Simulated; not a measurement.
# Br2H4HfN2: one molecule under many settings

How do the results and run time of Br2H4HfN2 respond when the settings are drawn wide?

Method: the settings change from run to run; program: unnamed code, Gaussian basis.

## 1. The geometry

The geometry comes from an earlier relaxation with PBE0-D4 in a triple-zeta def2 set; it is a stationary point, not always the lowest conformer. Hf takes a core potential in def2 sets; no spin-orbit term is included.

SMILES `[NH2][Hf]([NH2])([Br])[Br]`, 9 atoms, charge 0, spin multiplicity 1.

Atoms are counted from 1 here; the program's logs count them from 0.

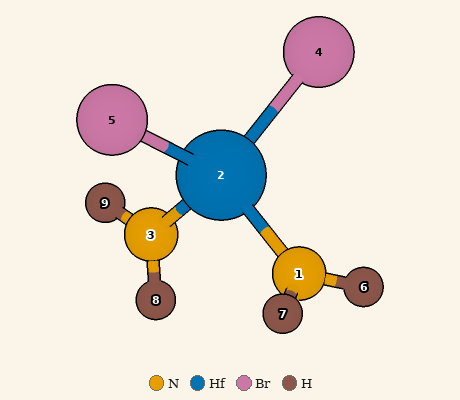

The geometry (nitrogen amber, hafnium blue, bromine pink, hydrogen brown); atoms are numbered from 1 in the order of the file.

As a file:

```mol
Br2H4HfN2
  3D, bonds by distance, orders not assigned

  9  8  0  0  0  0  0  0  0  0999 V2000
    1.3910    0.9130   -0.2789 N   0  0
   -0.5026    0.2600   -0.3358 Hf  0  0
   -0.5273   -1.3569    0.8541 N   0  0
   -1.1005   -0.4372   -2.6805 Br  0  0
   -2.0426    2.0065    0.6229 Br  0  0
    2.1162    0.6603   -0.9370 H   0  0
    1.7494    1.6136    0.3561 H   0  0
    0.2608   -1.7358    1.3584 H   0  0
   -1.3444   -1.9234    1.0406 H   0  0
  1  2  8  0
  2  3  8  0
  2  4  8  0
  2  5  8  0
  1  6  8  0
  1  7  8  0
  3  8  8  0
  3  9  8  0
M  END
```

## 2. rPW86-PBE/def2-TZVP

This run has multiplicity 3, density fitting with def2-universal-jkfit, a point charge of 2.00 e beside it.

Contents of in.yaml:

```yaml
crystal:
  periodic: [false, false, false]
  atoms:
    - {symbol: N, position_ang: [1.390992, 0.912973, -0.278889]}
    - {symbol: Hf, position_ang: [-0.502550, 0.260036, -0.335801]}
    - {symbol: N, position_ang: [-0.527326, -1.356925, 0.854140]}
    - {symbol: Br, position_ang: [-1.100528, -0.437233, -2.680459]}
    - {symbol: Br, position_ang: [-2.042607, 2.006525, 0.622890]}
    - {symbol: H, position_ang: [2.116168, 0.660260, -0.937011]}
    - {symbol: H, position_ang: [1.749436, 1.613649, 0.356120]}
    - {symbol: H, position_ang: [0.260826, -1.735847, 1.358414]}
    - {symbol: H, position_ang: [-1.344411, -1.923428, 1.040598]}
basis:
  gaussian: {orbitals: def2-TZVP, fitting: {mean_field: def2-universal-jkfit}, point_charges: [{charge: 2.00, position_ang: [4.960, -0.206, -0.133]}]}
magnetization: {spin_polarized: true, initial_magnetization: 2}
hamiltonian: {xc: {name: rPW86-PBE}}
output: {forces: true}
```

Started as:

```console
$ dft run in.yaml --threads 8 --pin off --events-out ev --progress --plain --max-ram 18278MiB
```

Log, cut to the lines that bear on the results:

```text
Functional definition: rPW86-PBE
  name "rPW86-PBE"
  cite "Murray, Lee & Langreth, J. Chem. Theory Comput. 5, 2754 (2009) doi:10.1021/ct900365q"
  cite "Perdew, Burke & Ernzerhof, Phys. Rev. Lett. 77, 3865 (1996) doi:10.1103/PhysRevLett.77.3865"
  parent pbe
[...]
985 factors; integrals over basis functions are off by at most 4.0e-1 eV
[...]
mean field -144504.45786938 eV, -5310.4408780603 hartree, gradient 1.7e-5 eV, S^2 2.004595; 10 other end points of the search recorded, 0 dependent functions left out
[...]
reference -144504.45800067 eV, -5310.4408828851 hartree; 51, 49 occupied and 171, 173 virtual orbitals, 985 factors
Total energy: -144504.45800067 eV, -5310.4408828851 hartree
Atom 0 at     1.390992     0.912973    -0.278889 Å, force    -0.801362     0.298202     0.321530 eV/Å
Atom 1 at    -0.502550     0.260036    -0.335801 Å, force    -0.402164     1.595362    -0.885170 eV/Å
Atom 2 at    -0.527326    -1.356925     0.854140 Å, force    -0.025983    -0.910391     0.739295 eV/Å
Atom 3 at    -1.100528    -0.437233    -2.680459 Å, force     0.023411    -0.126141    -0.492687 eV/Å
Atom 4 at    -2.042607     2.006525     0.622890 Å, force    -0.326258     0.111932     0.150670 eV/Å
Atom 5 at     2.116168     0.660260    -0.937011 Å, force     3.704568    -1.403814     0.661032 eV/Å
Atom 6 at     1.749436     1.613649     0.356120 Å, force     0.023474     0.333231     0.090126 eV/Å
Atom 7 at     0.260826    -1.735847     1.358414 Å, force     0.332818    -0.368390     0.242709 eV/Å
Atom 8 at    -1.344411    -1.923428     1.040598 Å, force    -0.427161    -0.292504     0.215327 eV/Å
Dipole moment:    -2.523558    -0.463579     0.740382 e Å
```

Run time: 31 s. Hardware: 8 threads of Arm Neoverse V1, shared host; peak memory 0.81 GiB.

Largest force 4.016 eV/Å, dipole 12.83 D, ⟨S²⟩ 2.005.

## 3. MP2/def2-mTZVPP

Set apart from the defaults: coordinates scaled by 0.96, a grid of angular degree 11, a point charge of 0.50 e beside it, correlated electrons set to outside_noble_gas, the search for lower states set to light.

Contents of in.yaml:

```yaml
crystal:
  periodic: [false, false, false]
  atoms:
    - {symbol: N, position_ang: [1.335352, 0.876454, -0.267734]}
    - {symbol: Hf, position_ang: [-0.482448, 0.249634, -0.322369]}
    - {symbol: N, position_ang: [-0.506233, -1.302648, 0.819974]}
    - {symbol: Br, position_ang: [-1.056507, -0.419743, -2.573241]}
    - {symbol: Br, position_ang: [-1.960903, 1.926264, 0.597974]}
    - {symbol: H, position_ang: [2.031521, 0.633850, -0.899531]}
    - {symbol: H, position_ang: [1.679459, 1.549103, 0.341875]}
    - {symbol: H, position_ang: [0.250393, -1.666413, 1.304077]}
    - {symbol: H, position_ang: [-1.290634, -1.846491, 0.998974]}
basis:
  gaussian: {orbitals: def2-mTZVPP, final_grid: {core_spheres: 5, valence_spheres: 4, degree: 11}, point_charges: [{charge: 0.50, position_ang: [5.263, 0.060, -0.507]}]}
hamiltonian: {xc: {name: HF}}
correlation: {method: mp2, electrons: outside_noble_gas}
scf: {lower_state_search: light}
output: {forces: true}
```

The command is unchanged.

Log, cut to the lines that bear on the results:

```text
Functional definition: HF
  name "HF"
  cite "Fock, Z. Phys. 61, 126 (1930) doi:10.1007/BF01340294"
  parent pbe
[...]
1667 factors; integrals over basis functions are off by at most 8.9e-4 eV
[...]
mean field -144323.37372664 eV, -5303.7861585579 hartree, gradient 9.5e-7 eV, S^2 0.000000; 0 other end points of the search recorded, 0 dependent functions left out
34 core orbitals not correlated: weight in the atoms' cores, before any rotation towards them, 0.980 or more for the frozen orbitals, at most 0.012 for the correlated occupied ones
reference -144323.37372664 eV, -5303.7861585579 hartree; 16, 16 occupied and 126, 126 virtual orbitals, 1667 factors
second order -19.91083630 eV of doubles, -0.00000000 eV of singles
[...]
Total energy: -144343.28456294 eV, -5304.5178682958 hartree
Atom 0 at     1.335352     0.876454    -0.267734 Å, force     1.242672     0.076605     0.199401 eV/Å
Atom 1 at    -0.482448     0.249634    -0.322369 Å, force    -1.781776     0.568700    -0.826956 eV/Å
Atom 2 at    -0.506233    -1.302648     0.819974 Å, force     0.156588    -0.479709     0.363025 eV/Å
Atom 3 at    -1.056507    -0.419743    -2.573241 Å, force    -0.496299    -0.620866    -2.122746 eV/Å
Atom 4 at    -1.960903     1.926264     0.597974 Å, force    -1.337350     1.557790     0.842457 eV/Å
Atom 5 at     2.031521     0.633850    -0.899531 Å, force     1.504841    -0.480431    -1.488160 eV/Å
Atom 6 at     1.679459     1.549103     0.341875 Å, force     0.778503     1.597468     1.397850 eV/Å
Atom 7 at     0.250393    -1.666413     1.304077 Å, force     1.693751    -0.911474     1.178119 eV/Å
Atom 8 at    -1.290634    -1.846491     0.998974 Å, force    -1.800697    -1.292572     0.449685 eV/Å
Dipole moment:     0.357490    -0.235484     0.336141 e Å
```

Wall time 4.1 s (8 threads of Arm Neoverse V1, shared host); peak memory 0.61 GiB.

Largest force 2.267 eV/Å, dipole 2.61 D.

## 4. rPW86-PBE/def2-SVP

This run has rVV10 dispersion.

Contents of in.yaml:

```yaml
crystal:
  periodic: [false, false, false]
  atoms:
    - {symbol: N, position_ang: [1.390992, 0.912973, -0.278889]}
    - {symbol: Hf, position_ang: [-0.502550, 0.260036, -0.335801]}
    - {symbol: N, position_ang: [-0.527326, -1.356925, 0.854140]}
    - {symbol: Br, position_ang: [-1.100528, -0.437233, -2.680459]}
    - {symbol: Br, position_ang: [-2.042607, 2.006525, 0.622890]}
    - {symbol: H, position_ang: [2.116168, 0.660260, -0.937011]}
    - {symbol: H, position_ang: [1.749436, 1.613649, 0.356120]}
    - {symbol: H, position_ang: [0.260826, -1.735847, 1.358414]}
    - {symbol: H, position_ang: [-1.344411, -1.923428, 1.040598]}
basis:
  gaussian: {orbitals: def2-SVP}
hamiltonian: {xc: {name: rPW86-PBE}, dispersion: rvv10}
```

Same command.

Log, cut to the lines that bear on the results:

```text
Functional definition: rPW86-PBE+rVV10
  name "rPW86-PBE+rVV10"
  cite "Murray, Lee & Langreth, J. Chem. Theory Comput. 5, 2754 (2009) doi:10.1021/ct900365q"
  cite "Perdew, Burke & Ernzerhof, Phys. Rev. Lett. 77, 3865 (1996) doi:10.1103/PhysRevLett.77.3865"
  cite "Vydrov & Van Voorhis, J. Chem. Phys. 133, 244103 (2010) doi:10.1063/1.3521275"
  cite "Sabatini, Gorni & de Gironcoli, Phys. Rev. B 87, 041108(R) (2013) doi:10.1103/PhysRevB.87.041108"
  parent "pbe"
[...]
1580 factors; their error is unknown
[...]
mean field -144476.55353403 eV, -5309.4154126503 hartree, gradient 5.9e-5 eV, S^2 0.000000; 0 other end points of the search recorded, 0 dependent functions left out
reference -144476.55370535 eV, -5309.4154189461 hartree; 50, 50 occupied and 94, 94 virtual orbitals, 1580 factors
Total energy: -144476.55370535 eV, -5309.4154189461 hartree
```

It took 3.9 s on 8 threads of Arm Neoverse V1, shared host; peak memory 0.35 GiB.

## 5. PBE0-DH/def2-TZVPP

This run has relativity set to scalar.

in.yaml, as its differences from that of step 4:

```diff
@@ -13,3 +13,4 @@
 basis:
-  gaussian: {orbitals: def2-SVP}
-hamiltonian: {xc: {name: rPW86-PBE}, dispersion: rvv10}
+  gaussian: {orbitals: def2-TZVPP}
+hamiltonian: {xc: {name: PBE0-DH}, pseudopotentials: {relativity: scalar}}
+output: {forces: true}
```

Launched as before.

Log, cut to the lines that bear on the results:

```text
Functional definition: PBE0-DH
  name "PBE0-DH"
  cite "Brémond & Adamo, J. Chem. Phys. 135, 024106 (2011) doi:10.1063/1.3604569"
  cite "Perdew, Burke & Ernzerhof, Phys. Rev. Lett. 77, 3865 (1996) doi:10.1103/PhysRevLett.77.3865"
[...]
1703 factors; integrals over basis functions are off by at most 1.2e-3 eV
[...]
mean field -145770.12126053 eV, -5356.9531497875 hartree, gradient 8.8e-6 eV, S^2 0.000000; 0 other end points of the search recorded, 0 dependent functions left out
20 core orbitals not correlated: weight in the atoms' cores, before any rotation towards them, 1.000 or more for the frozen orbitals, at most 0.000 for the correlated occupied ones
reference -145770.12128248 eV, -5356.9531505942 hartree; 30, 30 occupied and 220, 220 virtual orbitals, 1703 factors
second order -43.10345050 eV of doubles, -0.00000000 eV of singles
[...]
Total energy: -145775.50921379 eV, -5357.1511534179 hartree
Relativity: scalar
Atom 0 at     1.390992     0.912973    -0.278889 Å, force     0.034426     0.024034    -0.013365 eV/Å
Atom 1 at    -0.502550     0.260036    -0.335801 Å, force    -0.037459     0.001380    -0.009905 eV/Å
Atom 2 at    -0.527326    -1.356925     0.854140 Å, force    -0.003470    -0.038774     0.026253 eV/Å
Atom 3 at    -1.100528    -0.437233    -2.680459 Å, force     0.045243     0.056128     0.170295 eV/Å
Atom 4 at    -2.042607     2.006525     0.622890 Å, force     0.114581    -0.124517    -0.074193 eV/Å
Atom 5 at     2.116168     0.660260    -0.937011 Å, force    -0.116489     0.059742     0.128168 eV/Å
Atom 6 at     1.749436     1.613649     0.356120 Å, force    -0.044184    -0.123948    -0.122100 eV/Å
Atom 7 at     0.260826    -1.735847     1.358414 Å, force    -0.151500     0.053974    -0.082622 eV/Å
Atom 8 at    -1.344411    -1.923428     1.040598 Å, force     0.158853     0.091981    -0.022530 eV/Å
Dipole moment:     0.557265    -0.247031     0.341288 e Å
```

It took 16 s on 8 threads of Arm Neoverse V1, shared host; peak memory 1.1 GiB.

Largest force 0.185 eV/Å, dipole 3.36 D.

## 6. r2SCAN50/def2-mTZVPP

Set apart from the defaults: multiplicity 3, a grid of angular degree 11, D3(BJ) with three-body dispersion.

in.yaml, as its differences from that of step 5:

```diff
@@ -13,4 +13,5 @@
 basis:
-  gaussian: {orbitals: def2-TZVPP}
-hamiltonian: {xc: {name: PBE0-DH}, pseudopotentials: {relativity: scalar}}
+  gaussian: {orbitals: def2-mTZVPP, final_grid: {core_spheres: 5, valence_spheres: 4, degree: 11}}
+magnetization: {spin_polarized: true, initial_magnetization: 2}
+hamiltonian: {xc: {name: r2SCAN50}, dispersion: d3bjatm}
 output: {forces: true}
```

Launched as before.

Log, cut to the lines that bear on the results:

```text
Functional definition: r2SCAN50
  name "r2SCAN50"
  cite "Bursch, Neugebauer, Ehlert & Grimme, J. Chem. Phys. 156, 134105 (2022) doi:10.1063/5.0086040"
  cite "Furness, Kaplan, Ning, Perdew & Sun, J. Phys. Chem. Lett. 11, 8208 (2020) doi:10.1021/acs.jpclett.0c02405"
  cite "Furness, Kaplan, Ning, Perdew & Sun, J. Phys. Chem. Lett. 11, 9248 (2020) doi:10.1021/acs.jpclett.0c03077"
  parent r2scan
[...]
1665 factors; integrals over basis functions are off by at most 1.1e-3 eV
[...]
mean field -144442.07586382 eV, -5308.1483816400 hartree, gradient 6.8e-6 eV, S^2 2.010268; 6 other end points of the search recorded, 0 dependent functions left out
[...]
reference -144442.07587264 eV, -5308.1483819641 hartree; 51, 49 occupied and 125, 127 virtual orbitals, 1665 factors
Total energy: -144442.18082139 eV, -5308.1522387595 hartree
Atom 0 at     1.390992     0.912973    -0.278889 Å, force     0.879970     0.121727     0.160960 eV/Å
Atom 1 at    -0.502550     0.260036    -0.335801 Å, force    -0.360698     4.688537    -3.581175 eV/Å
Atom 2 at    -0.527326    -1.356925     0.854140 Å, force     0.103514    -4.449156     3.321425 eV/Å
Atom 3 at    -1.100528    -0.437233    -2.680459 Å, force    -0.097532    -0.327604    -0.416527 eV/Å
Atom 4 at    -2.042607     2.006525     0.622890 Å, force    -0.318766     0.249712     0.358093 eV/Å
Atom 5 at     2.116168     0.660260    -0.937011 Å, force    -0.182804     0.158460     0.319474 eV/Å
Atom 6 at     1.749436     1.613649     0.356120 Å, force    -0.008597    -0.282914    -0.276288 eV/Å
Atom 7 at     0.260826    -1.735847     1.358414 Å, force    -0.049317    -0.128454     0.078093 eV/Å
Atom 8 at    -1.344411    -1.923428     1.040598 Å, force     0.034232    -0.030308     0.035945 eV/Å
Dipole moment:     0.577122    -1.204342     1.054311 e Å
```

Wall time 16 s (8 threads of Arm Neoverse V1, shared host); peak memory 0.99 GiB.

Largest force 5.911 eV/Å, dipole 8.17 D, ⟨S²⟩ 2.010.

[end of part 1 of 2]
